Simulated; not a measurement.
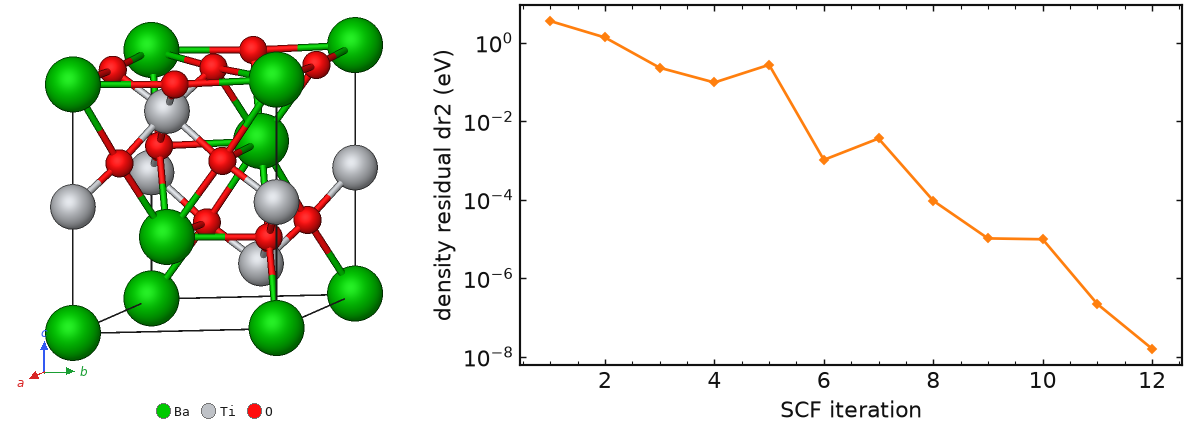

Beside the plot: the structure in its conventional cell.

The plot shows the SCF iterations of a calculation: density residual dr2.

BaTiO3 (5 atoms in the cell), run with an electronic-structure code.

```
crystal:
  lattice:
    - [2.8603720851, 1.6514365933, 2.3460535783]
    - [-2.8603720851, 1.6514365933, 2.3460535783]
    - [0.0, -3.3028731867, 2.3460535783]
  atoms:
    - { symbol: Ba, position: [0.0026800181, 0.0026800181, 0.0026800181] }
    - { symbol: Ti, position: [0.5097634811, 0.5097634811, 0.5097634811] }
    - { symbol: O, position: [0.4940298989, 0.4940298989, 0.9886067303] }
    - { symbol: O, position: [0.4940298989, 0.9886067303, 0.4940298989] }
    - { symbol: O, position: [0.9886067303, 0.4940298989, 0.4940298989] }
basis:
  ecutwfc: 420
  xc_grid: 2
kpoints:
  mp_grid: { grid: [6, 6, 6] }
hamiltonian:
  xc: pbe
  hubbard: { sites: [{ species: Ti, l: d, u_eff: 4.0 }] }
  dispersion: d4
scf:
  occupations: { method: fixed }
  mixing: { algorithm: broyden, beta: 0.3 }
output:
  forces: true
  eigenvalues: true
  stress: true
```

Run as:
```bash
dft run input.yaml --threads 2 --pin off --max-ram 7168MiB --backend cpu --events-out ev --progress --plain --runs-dir out
```

> Was self-consistency reached?

The run converged; it took 12 iterations. The residual falls unevenly and jumps up by a factor of two or more twice on the way down.

The run behind this (5 atoms in its input) needed 6 s (wall time) on 2 threads of Arm Neoverse V1, with a peak memory of 0.38 GiB. The host was shared, and the program was a development build.
